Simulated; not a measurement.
**Geometry relaxation, with input and output: P₂S₃ (part 1 of 3)**

P₂S₃ (P2₁/m, 20 atoms in the cell), computed with DFT, r2SCAN, plane-wave PAW, default files, scalar-relativistic, no spin polarisation.

The structure derives from a Materials Project entry. It belongs to a series of runs on one base structure; here: functional r2SCAN, ions relaxed at fixed cell. Figures and captions count atoms from 1; the log counts them from 0 in places.

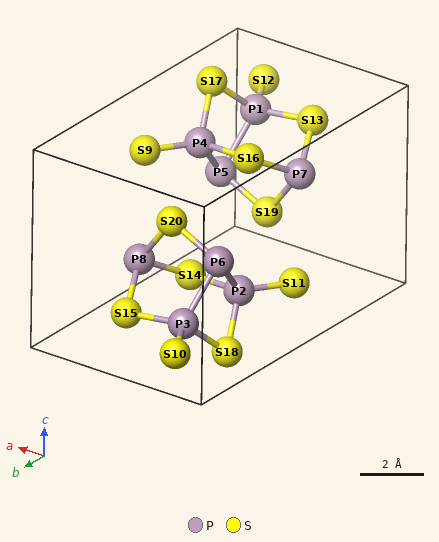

The structure as given in the input (ball-and-stick view of the cell of the calculation, seen at an oblique angle; atoms are numbered from 1 in the order of the input).

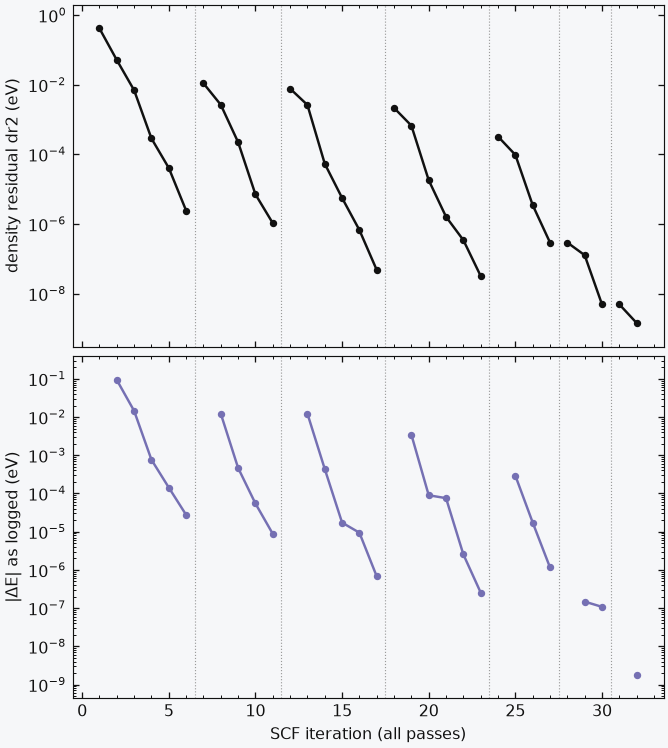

Convergence of the self-consistent field: density residual dr2 and size of the energy change against the SCF iteration. Dotted lines part the SCF passes that the log prints in full.

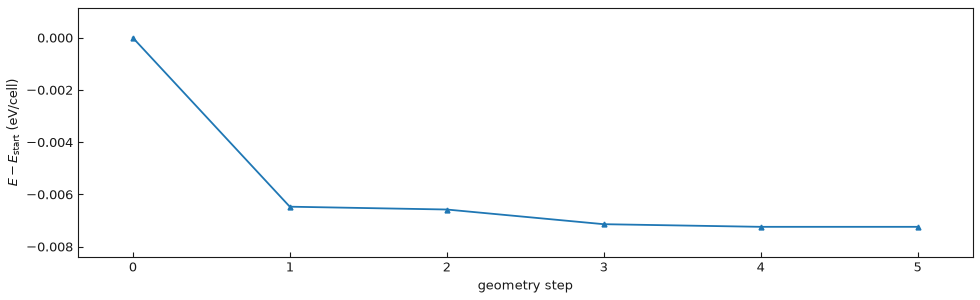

Progress of the relaxation, step by step (the first geometry is step 0 here and step 1 in the log).

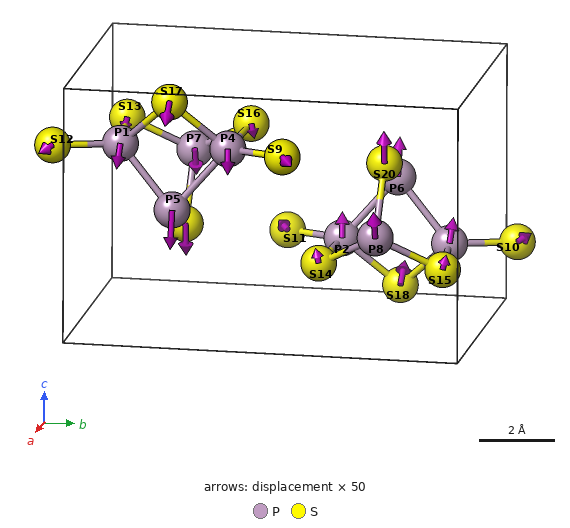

The starting structure with the displacements as pink arrows, magnified 50 times (ball-and-stick view of the cell of the calculation, seen slightly off an axis). The largest moves, 0.022 Å, are those of P5 and P6. Largest moves by element: P 0.022 Å, S 0.019 Å. The lattice vectors keep their values. Distances before and after: P7–S13 2.109 → 2.117 Å, P1–P5 2.266 → 2.273 Å, P1–S12 1.919 → 1.925 Å, P5–S19 2.044 → 2.050 Å. The space group stays P2_1/m (No. 11). The energy falls by 7.2 meV per cell of the calculation in 5 geometry steps. The largest force component goes from 0.14 to 0.019 eV/Å. (Atoms are counted from 1 in the order of the input.)

The input that produced these results follows, with the program's output.

The input
```yaml
crystal:
  lattice:
    - [6.774852161, 0.0, 0.0]
    - [0.0, 10.80100402, 0.0]
    - [-0.1098725316, 0.0, 7.0551478468]
  atoms:
    - { symbol: P, position: [0.75385193, 0.1136924, 0.7307369] }
    - { symbol: P, position: [0.24614807, 0.6136924, 0.2692631] }
    - { symbol: P, position: [0.24614807, 0.8863076, 0.2692631] }
    - { symbol: P, position: [0.75385193, 0.3863076, 0.7307369] }
    - { symbol: P, position: [0.791725, 0.25, 0.4898743] }
    - { symbol: P, position: [0.208275, 0.75, 0.5101257] }
    - { symbol: P, position: [0.33071716, 0.25, 0.6111666] }
    - { symbol: P, position: [0.66928284, 0.75, 0.3888334] }
    - { symbol: S, position: [0.8916322, 0.5412748, 0.74710194] }
    - { symbol: S, position: [0.1083678, 0.0412748, 0.25289806] }
    - { symbol: S, position: [0.1083678, 0.4587252, 0.25289806] }
    - { symbol: S, position: [0.8916322, 0.9587252, 0.74710194] }
    - { symbol: S, position: [0.44447971, 0.09286525, 0.75279966] }
    - { symbol: S, position: [0.55552029, 0.59286525, 0.24720034] }
    - { symbol: S, position: [0.55552029, 0.90713475, 0.24720034] }
    - { symbol: S, position: [0.44447971, 0.40713475, 0.75279966] }
    - { symbol: S, position: [0.85088953, 0.25, 0.92889095] }
    - { symbol: S, position: [0.14911047, 0.75, 0.07110905] }
    - { symbol: S, position: [0.51718002, 0.25, 0.36551165] }
    - { symbol: S, position: [0.48281998, 0.75, 0.63448835] }
kpoints:
  mp_grid: { grid: [4, 3, 4] }
scf:
  occupations: { method: fermi_dirac, width: 0.01 }
hamiltonian:
  xc: r2scan
  pseudopotentials: { kind: paw }
output:
  forces: true
  stress: true
  populations: true
  efg: { quadrupole_moments_barn: { S: -0.0694 }, contact_densities: true }
relax:
  f_tol: 0.02
  max_steps: 60
```

Launch command:
```bash
dft run input.yaml --threads 4 --pin off --max-ram 8192MiB --backend cpu --events-out ev --progress --plain --runs-dir out
```

What the program printed
```
Warning: output.stress: scf.convergence.dr2_threshold = 1e-7 eV (the SCF's general default) is looser than the 2e-9 eV advised for a printed stress (1e-10 eV for each atom of the cell: 20). What an SCF threshold leaves in a stress goes as its square root, and in the free energy as the threshold itself, and one threshold admits the most on a small cell: of the crystals measured, under no hybrid functional and no lock of the moments, on runs that ended without the residual-converged pass, on stresses that held no estimate of that error, the worst erred by over 100 MPa in a component at 1e-7 eV an atom and by under 5 at 1e-10. Every solve of this run answers to scf.convergence.dr2_threshold, and the tensor of one is reported: a single SCF on the reported geometry and on this run's grids (its basis.xc_grid and basis.ecutrho_ratio typed), with scf.convergence.dr2_threshold at 2e-9 eV or tighter, prints it and tightens no other solve. Else set scf.convergence.dr2_threshold to 2e-9 eV or tighter. The threshold is an SCF's pass mark: one that does not reach it within its budget of iterations ends unconverged, or closes short of it on a stop that the run arms, and scf.convergence.dr2_threshold's page says what that costs each kind of run
Engine: dft, aarch64-unknown-linux-gnu
Pseudopotentials: kind: paw
Pseudopotential: P, paw, valence charge 5, recommended cutoff 500 eV (meta_gga), P.paw
Pseudopotential: S, paw, valence charge 6, recommended cutoff 500 eV (meta_gga), S.paw
Functional definition: r2SCAN
  parameter k0 = 0.174
  parameter k1 = 0.065
  parameter a1 = 4.9479
  exchange = r2scan_x(k0 = k0, k1 = k1, a1 = a1)
  correlation = r2scan_c
Crystal: 20 atoms, lattice volume = 516.262 Å³
Basis set: ecut = 500 eV, 13131 PW (Γ), exchange–correlation on 200×320×216 points (64 copies of the dense FFT grid, shifted against one another)
Bands: 76, of which v1, the nominal top of the filled ones, is band 56 counted from 1 (55 counted from 0)
Symmetry: 4 space group operations
Space group: P21/m (ITA 11), of the structure as read, at distance tolerance 8.0e-5 Å
k-points: 20 of 48
Non-local potential: P, projectors of the file, l = 0: 2, l = 1: 2, l = 2: 2
Non-local potential: S, projectors of the file, l = 0: 2, l = 1: 2, l = 2: 2
PAW form: soft (Blöchl's): semilocal exchange-correlation on the pseudo side does not see the compensation charge
PAW frozen core: P, regenerated for the run's functional (the file was generated under x = pbe(κ = 0.804, μ = 0.2195149727645171), c = pbe(β = 0.06672455060314922))
PAW frozen core: S, regenerated for the run's functional (the file was generated under x = pbe(κ = 0.804, μ = 0.2195149727645171), c = pbe(β = 0.06672455060314922))
PAW one-centre angular grid: P, 302 points (default); XC on 160 Gauss nodes
PAW one-centre angular grid: S, 302 points (default); XC on 160 Gauss nodes
Initial density: superposition of atomic densities (neutral atoms: chi_scale 0, normalization atom), corrected by the library's trained network
Initial wavefunctions: pseudopotential atomic-orbital guess
Functional: x = r2scan, c = r2scan; τ floored in thin density (d = 2e-4 eV/Å³)
SCF iter   1: F=—  HF=-16947.108323 eV  |F-HF|=—  |Δ(HF+E_count)|=         —  Δρ=6.27e-3  dr2=4.14e-1  dr2_τ=3.22e-1  ethr=1.77e-3  ⟨swp⟩=7.4  Hψ=7715  notcnv=0  defer=46
preconditioner: auto → Resta (q_TF=auto, 2.115 Å⁻¹)  ε∞=3.8  [insulator: Δε(μ)=2.617 eV  Ē_g=10.273 eV  σ=0.010 eV  W_gap=1.00  n_scr=82 (ndim 8)  ℏωp=17.3 eV  f_vac=0.053  D(μ)=0.00/eV (n_scr^D=0)  ε∞_Penn≈3.8]
SCF iter   2: F=—  HF=-16947.201787 eV  |F-HF|=—  |Δ(HF+E_count)|=   9.35e-2  Δρ=3.14e-3  dr2=5.12e-2  dr2_τ=2.58e-3  ethr=3.70e-4  ⟨swp⟩=3.9  Hψ=3044  notcnv=0  defer=279
SCF iter   3: F=—  HF=-16947.187294 eV  |F-HF|=—  |Δ(HF+E_count)|=   1.45e-2  Δρ=1.07e-3  dr2=6.94e-3  dr2_τ=3.26e-4  ethr=4.58e-5  ⟨swp⟩=3.8  Hψ=2463  notcnv=0  defer=279
SCF iter   4: F=—  HF=-16947.186532 eV  |F-HF|=—  |Δ(HF+E_count)|=   7.63e-4  Δρ=2.02e-4  dr2=2.86e-4  dr2_τ=2.60e-5  ethr=6.20e-6  ⟨swp⟩=3.7  Hψ=2620  notcnv=0  defer=279
SCF iter   5: F=—  HF=-16947.186675 eV  |F-HF|=—  |Δ(HF+E_count)|=   1.43e-4  Δρ=6.92e-5  dr2=4.07e-5  dr2_τ=1.82e-6  ethr=2.55e-7  ⟨swp⟩=2.5  Hψ=2353  notcnv=0  defer=279
SCF iter   6: F=-16947.186702 eV  HF=-16947.186702 eV  |F-HF|=3.12e-7  |Δ(HF+E_count)|=   2.76e-5  Δρ=1.71e-5  dr2=2.43e-6  dr2_τ=1.57e-7  ethr=8.93e-9  ⟨swp⟩=5.0  Hψ=5762  notcnv=0
SCF 1 converged in 6 iterations: F = -16947.186702 eV  dr2 = 2.43e-6
  greatest PAW one-centre occupation: 0.888 electrons in one spin orbital (limit 2), on the S atom at site 17 (counted from 0), in its partial waves of l = 0
relax step   1: F+E_penalty+E_count = -16947.18670243 eV  Δ(F+E_penalty+E_count) = +0.000e0 eV  max|allowed force component| = 1.431e-1 eV/Å  Δτ_max = 0.0000 Å  (6 SCF iters, dr2 threshold 1.00e-5 eV, accepted)
Initial density: handed on by an earlier stage of this run
Initial wavefunctions: those handed on with the density
iter 1 solved again at ethr=9.68e-6 eV; its pass at ethr=3.10e-3 eV (dr2=1.08e-2 eV) is discarded
SCF iter   1: F=—  HF=-16947.180425 eV  |F-HF|=—  |Δ(HF+E_count)|=         —  Δρ=1.76e-3  dr2=1.10e-2  dr2_τ=1.98e-2  ethr=9.68e-6  ⟨swp⟩=3.0  Hψ=5893  notcnv=0  defer=284
preconditioner: auto → Resta (q_TF=auto, 2.115 Å⁻¹)  ε∞=3.9  [insulator: Δε(μ)=2.485 eV  Ē_g=10.227 eV  σ=0.010 eV  W_gap=1.00  n_scr=82 (ndim 8)  ℏωp=17.3 eV  f_vac=0.050  D(μ)=0.00/eV (n_scr^D=0)  ε∞_Penn≈3.9]
SCF iter   2: F=—  HF=-16947.192748 eV  |F-HF|=—  |Δ(HF+E_count)|=   1.23e-2  Δρ=1.00e-3  dr2=2.66e-3  dr2_τ=6.82e-5  ethr=9.68e-6  ⟨swp⟩=2.6  Hψ=2439  notcnv=0  defer=284
SCF iter   3: F=—  HF=-16947.193215 eV  |F-HF|=—  |Δ(HF+E_count)|=   4.67e-4  Δρ=2.09e-4  dr2=2.24e-4  dr2_τ=2.04e-5  ethr=2.38e-6  ⟨swp⟩=3.0  Hψ=2467  notcnv=0  defer=284
SCF iter   4: F=—  HF=-16947.193161 eV  |F-HF|=—  |Δ(HF+E_count)|=   5.47e-5  Δρ=3.67e-5  dr2=7.10e-6  dr2_τ=5.10e-7  ethr=2.00e-7  ⟨swp⟩=2.0  Hψ=1995  notcnv=0  defer=284
SCF iter   5: F=-16947.193170 eV  HF=-16947.193169 eV  |F-HF|=5.63e-7  |Δ(HF+E_count)|=   8.80e-6  Δρ=1.20e-5  dr2=1.06e-6  dr2_τ=3.48e-8  ethr=1.14e-9  ⟨swp⟩=6.0  Hψ=6407  notcnv=0
SCF 2 converged in 5 iterations: F = -16947.193170 eV  dr2 = 1.06e-6
relax step   2: F+E_penalty+E_count = -16947.19316988 eV  Δ(F+E_penalty+E_count) = -6.467e-3 eV  max|allowed force component| = 3.306e-2 eV/Å  Δτ_max = 0.0264 Å  (5 SCF iters, dr2 threshold 1.28e-6 eV, accepted)
SCF iter   1: F=—  HF=-16947.180539 eV  |F-HF|=—  |Δ(HF+E_count)|=         —  Δρ=1.74e-3  dr2=7.73e-3  dr2_τ=2.26e-2  ethr=1.06e-4  ⟨swp⟩=5.2  Hψ=4169  notcnv=0  defer=279
preconditioner: auto → Resta (q_TF=auto, 2.115 Å⁻¹)  ε∞=3.9  [insulator: Δε(μ)=2.476 eV  Ē_g=10.210 eV  σ=0.010 eV  W_gap=1.00  n_scr=82 (ndim 8)  ℏωp=17.3 eV  f_vac=0.045  D(μ)=0.00/eV (n_scr^D=0)  ε∞_Penn≈3.9]
SCF iter   2: F=—  HF=-16947.192847 eV  |F-HF|=—  |Δ(HF+E_count)|=   1.23e-2  Δρ=1.02e-3  dr2=2.63e-3  dr2_τ=5.77e-5  ethr=6.91e-6  ⟨swp⟩=2.0  Hψ=2958  notcnv=0  defer=279
SCF iter   3: F=—  HF=-16947.193285 eV  |F-HF|=—  |Δ(HF+E_count)|=   4.39e-4  Δρ=9.18e-5  dr2=5.39e-5  dr2_τ=4.50e-6  ethr=2.35e-6  ⟨swp⟩=3.0  Hψ=2482  notcnv=0  defer=279
SCF iter   4: F=—  HF=-16947.193268 eV  |F-HF|=—  |Δ(HF+E_count)|=   1.73e-5  Δρ=3.58e-5  dr2=5.61e-6  dr2_τ=3.77e-7  ethr=4.81e-8  ⟨swp⟩=3.5  Hψ=3152  notcnv=0  defer=279
SCF iter   5: F=—  HF=-16947.193278 eV  |F-HF|=—  |Δ(HF+E_count)|=   9.41e-6  Δρ=1.00e-5  dr2=6.70e-7  dr2_τ=3.00e-8  ethr=5.00e-9  ⟨swp⟩=2.0  Hψ=2197  notcnv=0  defer=279
SCF iter   6: F=-16947.193278 eV  HF=-16947.193278 eV  |F-HF|=1.97e-8  |Δ(HF+E_count)|=   6.78e-7  Δρ=2.34e-6  dr2=4.78e-8  dr2_τ=3.17e-9  ethr=8.93e-11  ⟨swp⟩=5.3  Hψ=5780  notcnv=0
SCF 3 converged in 6 iterations: F = -16947.193278 eV  dr2 = 4.78e-8
relax step   3: F+E_penalty+E_count = -16947.19327824 eV  Δ(F+E_penalty+E_count) = -1.084e-4 eV  max|allowed force component| = 3.780e-2 eV/Å  Δτ_max = 0.0254 Å  (6 SCF iters, accepted)
SCF iter   1: F=—  HF=-16947.190377 eV  |F-HF|=—  |Δ(HF+E_count)|=         —  Δρ=8.77e-4  dr2=2.16e-3  dr2_τ=5.77e-3  ethr=1.69e-5  ⟨swp⟩=4.0  Hψ=3986  notcnv=0  defer=284
preconditioner: auto → Resta (q_TF=auto, 2.115 Å⁻¹)  ε∞=3.9  [insulator: Δε(μ)=2.478 eV  Ē_g=10.215 eV  σ=0.010 eV  W_gap=1.00  n_scr=82 (ndim 8)  ℏωp=17.3 eV  f_vac=0.047  D(μ)=0.00/eV (n_scr^D=0)  ε∞_Penn≈3.9]
SCF iter   2: F=—  HF=-16947.193823 eV  |F-HF|=—  |Δ(HF+E_count)|=   3.45e-3  Δρ=5.05e-4  dr2=6.69e-4  dr2_τ=1.25e-5  ethr=1.93e-6  ⟨swp⟩=2.0  Hψ=2956  notcnv=0  defer=284
SCF iter   3: F=—  HF=-16947.193913 eV  |F-HF|=—  |Δ(HF+E_count)|=   8.99e-5  Δρ=4.96e-5  dr2=1.81e-5  dr2_τ=1.60e-6  ethr=5.97e-7  ⟨swp⟩=3.0  Hψ=2667  notcnv=0  defer=284
SCF iter   4: F=—  HF=-16947.193837 eV  |F-HF|=—  |Δ(HF+E_count)|=   7.55e-5  Δρ=1.87e-5  dr2=1.61e-6  dr2_τ=1.21e-7  ethr=1.62e-8  ⟨swp⟩=2.4  Hψ=2395  notcnv=0  defer=284
SCF iter   5: F=—  HF=-16947.193840 eV  |F-HF|=—  |Δ(HF+E_count)|=   2.54e-6  Δρ=6.53e-6  dr2=3.44e-7  dr2_τ=1.46e-8  ethr=1.44e-9  ⟨swp⟩=2.0  Hψ=2251  notcnv=0  defer=284
SCF iter   6: F=-16947.193840 eV  HF=-16947.193840 eV  |F-HF|=3.31e-9  |Δ(HF+E_count)|=   2.55e-7  Δρ=1.85e-6  dr2=3.20e-8  dr2_τ=2.00e-9  ethr=8.93e-11  ⟨swp⟩=5.0  Hψ=5744  notcnv=0
SCF 4 converged in 6 iterations: F = -16947.193840 eV  dr2 = 3.20e-8
relax step   4: F+E_penalty+E_count = -16947.19384026 eV  Δ(F+E_penalty+E_count) = -5.620e-4 eV  max|allowed force component| = 4.013e-2 eV/Å  Δτ_max = 0.0134 Å  (6 SCF iters, accepted)
SCF iter   1: F=—  HF=-16947.193630 eV  |F-HF|=—  |Δ(HF+E_count)|=         —  Δρ=3.08e-4  dr2=3.25e-4  dr2_τ=4.27e-4  ethr=2.04e-6  ⟨swp⟩=3.5  Hψ=4013  notcnv=0  defer=284
preconditioner: auto → Resta (q_TF=auto, 2.115 Å⁻¹)  ε∞=3.9  [insulator: Δε(μ)=2.478 eV  Ē_g=10.216 eV  σ=0.010 eV  W_gap=1.00  n_scr=82 (ndim 8)  ℏωp=17.3 eV  f_vac=0.047  D(μ)=0.00/eV (n_scr^D=0)  ε∞_Penn≈3.9]
SCF iter   2: F=—  HF=-16947.193922 eV  |F-HF|=—  |Δ(HF+E_count)|=   2.93e-4  Δρ=1.84e-4  dr2=9.67e-5  dr2_τ=2.50e-6  ethr=2.91e-7  ⟨swp⟩=2.0  Hψ=2858  notcnv=0  defer=284
SCF iter   3: F=—  HF=-16947.193940 eV  |F-HF|=—  |Δ(HF+E_count)|=   1.74e-5  Δρ=2.29e-5  dr2=3.49e-6  dr2_τ=3.41e-7  ethr=8.63e-8  ⟨swp⟩=2.0  Hψ=2357  notcnv=0  defer=284
SCF iter   4: F=-16947.193941 eV  HF=-16947.193941 eV  |F-HF|=2.06e-7  |Δ(HF+E_count)|=   1.16e-6  Δρ=6.75e-6  dr2=2.93e-7  dr2_τ=1.04e-8  ethr=1.44e-9  ⟨swp⟩=5.0  Hψ=5701  notcnv=0
SCF 5 converged in 4 iterations: F = -16947.193941 eV  dr2 = 2.93e-7
relax step   5: F+E_penalty+E_count = -16947.19394118 eV  Δ(F+E_penalty+E_count) = -1.009e-4 eV  max|allowed force component| = 1.942e-2 eV/Å  Δτ_max = 0.0056 Å  (4 SCF iters, dr2 threshold 1.61e-6 eV, accepted)
iter 1 solved again at ethr=2.61e-10 eV; its pass at ethr=3.10e-3 eV (dr2=2.93e-7 eV) is discarded
SCF iter   1: F=—  HF=-16947.193941 eV  |F-HF|=—  |Δ(HF+E_count)|=         —  Δρ=6.75e-6  dr2=2.93e-7  dr2_τ=1.04e-8  ethr=2.61e-10  ⟨swp⟩=1.0  Hψ=3680  notcnv=0  defer=284
preconditioner: auto → Resta (q_TF=auto, 2.115 Å⁻¹)  ε∞=3.9  [insulator: Δε(μ)=2.479 eV  Ē_g=10.217 eV  σ=0.010 eV  W_gap=1.00  n_scr=82 (ndim 8)  ℏωp=17.3 eV  f_vac=0.047  D(μ)=0.00/eV (n_scr^D=0)  ε∞_Penn≈3.9]
SCF iter   2: F=—  HF=-16947.193941 eV  |F-HF|=—  |Δ(HF+E_count)|=   1.48e-7  Δρ=4.24e-6  dr2=1.27e-7  dr2_τ=2.00e-9  ethr=2.61e-10  ⟨swp⟩=2.0  Hψ=1835  notcnv=0  defer=284
SCF iter   3: F=-16947.193941 eV  HF=-16947.193941 eV  |F-HF|=1.56e-9  |Δ(HF+E_count)|=   1.08e-7  Δρ=6.93e-7  dr2=4.90e-9  dr2_τ=4.91e-10  ethr=8.93e-11  ⟨swp⟩=4.2  Hψ=4662  notcnv=0
SCF 6 converged in 3 iterations: F = -16947.193941 eV  dr2 = 4.90e-9
relax step   6: F+E_penalty+E_count = -16947.19394123 eV  Δ(F+E_penalty+E_count) = -5.202e-8 eV  max|allowed force component| = 1.935e-2 eV/Å  Δτ_max = 0.0000 Å  (3 SCF iters, accepted)
NSCF: frozen V_eff on 20 k-points
the band table was solved once a step of the walk had ended and its energy, with any forces and stress, was formed, with the checks that follow a solve (8483 applications of the Hamiltonian). They found nothing against the state; the energy, forces and stress were not computed again (output.eigenvalues in the input reference)
iter 1 solved again at ethr=4.45e-12 eV; its pass at ethr=3.10e-3 eV (dr2=4.98e-9 eV) is discarded
SCF iter   1: F=—  HF=-16947.193941 eV  |F-HF|=—  |Δ(HF+E_count)|=         —  Δρ=6.94e-7  dr2=4.91e-9  dr2_τ=4.91e-10  ethr=4.45e-12  ⟨swp⟩=1.0  Hψ=4280  notcnv=0
preconditioner: auto → Resta (q_TF=auto, 2.115 Å⁻¹)  ε∞=3.9  [insulator: Δε(μ)=2.479 eV  Ē_g=10.214 eV  σ=0.010 eV  W_gap=1.00  n_scr=82 (ndim 8)  ℏωp=17.3 eV  f_vac=0.047  D(μ)=0.00/eV (n_scr^D=0)  ε∞_Penn≈3.9]
SCF iter   2: F=-16947.193941 eV  HF=-16947.193941 eV  |F-HF|=1.31e-9  |Δ(HF+E_count)|=   1.83e-9  Δρ=3.83e-7  dr2=1.43e-9  dr2_τ=3.06e-11  ethr=4.38e-12  ⟨swp⟩=3.5  Hψ=3554  notcnv=0
SCF 7 converged in 2 iterations: F = -16947.193941 eV  dr2 = 1.43e-9
NSCF: frozen V_eff on 20 k-points
the band table was solved once a step of the walk had ended and its energy, with any forces and stress, was formed, with the checks that follow a solve (6483 applications of the Hamiltonian). They found nothing against the state; the energy, forces and stress were not computed again (output.eigenvalues in the input reference)
SCF converged after 2 iterations
Free energy (F): -16947.193941 eV
Harris-Foulkes:  -16947.193941 eV  (|F-HF|=1.31e-9)
Internal energy: -16947.193941 eV  (E = F + TS)
E sigma→0 (E₀):  -16947.193941 eV
Fermi energy:    3.758788 eV
```

The run behind this (20 atoms in its input) took 5.3 min of wall time on 4 threads of Arm Neoverse N1, with a peak memory of 3 GiB. The host was shared, and the program was a development build.
